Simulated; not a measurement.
# Structure of CuSe₂

CuSe₂ (space group Pnnm, No. 58), with a = 4.976 Å, b = 6.096 Å and c = 3.720 Å. The picture shows the structure after relaxing cell and atoms with PBEsol.

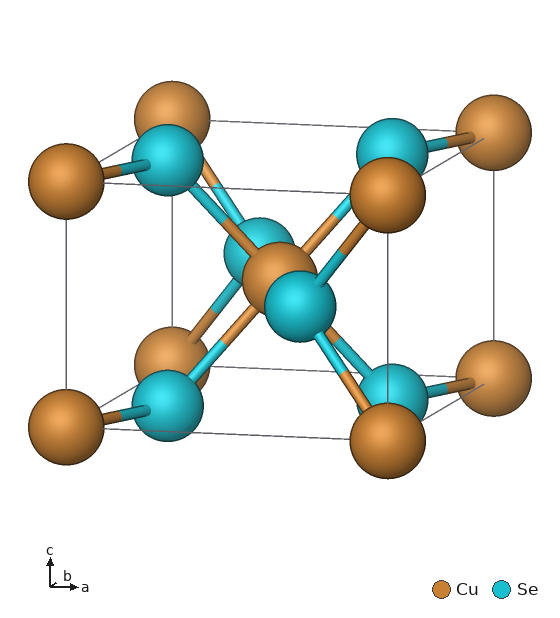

An atom on a face belongs half to this cell, one on an edge a quarter and one at a corner an eighth, since the neighbouring cells share it. That gives:

| element | place | drawn | share of each | atoms |
| --- | --- | --- | --- | --- |
| Cu | at a corner | 8 | 1/8 | 1 |
| Cu | inside | 1 | 1 | 1 |
| Se | on a face | 4 | 1/2 | 2 |
| Se | inside | 2 | 1 | 2 |

So the cell holds 2 Cu and 4 Se, which is two formula units of CuSe₂.

Its volume is 112.85 Å³ and the atoms in it weigh 442.98 u, so the density is 442.98 × 1.6605 / 112.85 = 6.52 g/cm³.

Whether CuSe₂ takes this structure at room conditions isn't tested here.

Cost of the run (cell relaxation, PBEsol, CuSe2, 6 atoms, k-mesh 8×6×10, cutoff 420 eV): 51 s of wall time on 4 threads of Arm Neoverse V2, shared host.
